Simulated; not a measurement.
# How SiC absorbs light

Moissanite (SiC) in the hexagonal space group P6₃mc, a = 3.076 Å and c = 5.048 Å. The program computed the response with r²SCAN, for independent particles, on a mesh of 12 × 12 × 5 k-points, with Gaussian lines of 0.25 eV full width. The curve follows from the dielectric function for the field along the optic axis.

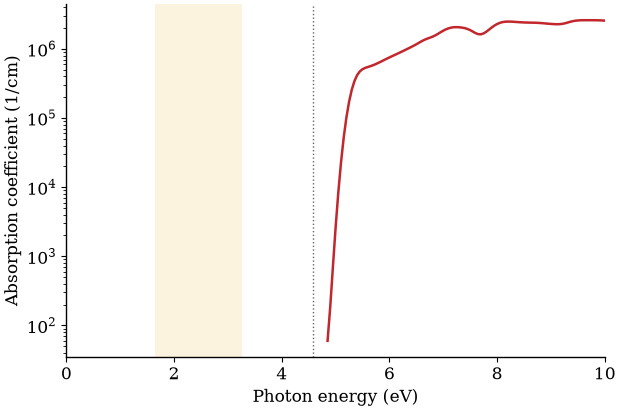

The dotted line marks the smallest vertical gap on the mesh, 4.58 eV. The absorption curve is drawn from 4.8 eV on, since nearer the gap the width of the lines shapes it. At 6.0 eV the coefficient is 750000 per cm, so the intensity falls to 1/e within 13.3 nm. Visible light is shaded.

Small bumps, above all near the onset, can be left over from the k-mesh. The attraction between electron and hole is left out; it would move strength to lower energies. Local fields are left out too. The smallest gap of all, 2.95 eV on the mesh, is indirect; the weak absorption that sets in there needs phonons and is missing here. r²SCAN as a rule gives too small gaps, so direct absorption probably starts at a higher energy in the real crystal. SiC occurs in many stackings of the same layers; this is one of them.

Cost of the run (SCF and optical response, r2SCAN, SiC, 4 atoms, k-mesh 8×8×5, cutoff 500 eV, dense mesh 12×12×5): 20 s of wall time on 4 threads of Arm Neoverse V2, shared host.
